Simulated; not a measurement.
# How the atoms sit in ZnIn₂S₄

ZnIn₂S₄ in the cubic space group Fd3̄m, with a = 10.583 Å. Cell and atoms were relaxed with PBEsol.

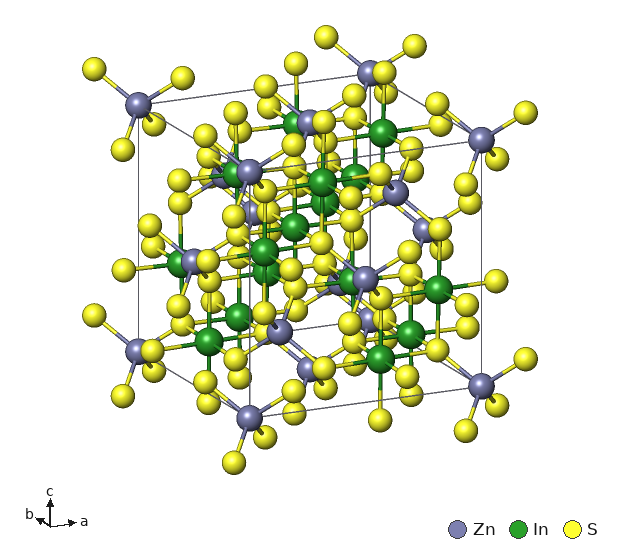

The frame is the conventional cell. Atoms beyond the cell are drawn where they complete the neighbours of those inside.

**By how many S atoms is Zn surrounded, and in which shape?** Four S, at the corners of a regular tetrahedron, 2.36 Å away.

**How many S atoms surround each In, and how are they arranged?** Six S, at the corners of an octahedron, 2.61 Å away.

**And seen from S: to which atoms is it bound?** To three In and one Zn.

Whether ZnIn₂S₄ takes this structure at room conditions isn't tested here.

Cost of the run (cell relaxation, PBEsol, ZnIn2S4, 14 atoms, k-mesh 5×5×5, cutoff 420 eV): 19 s of wall time on 4 threads of Arm Neoverse V2, shared host.
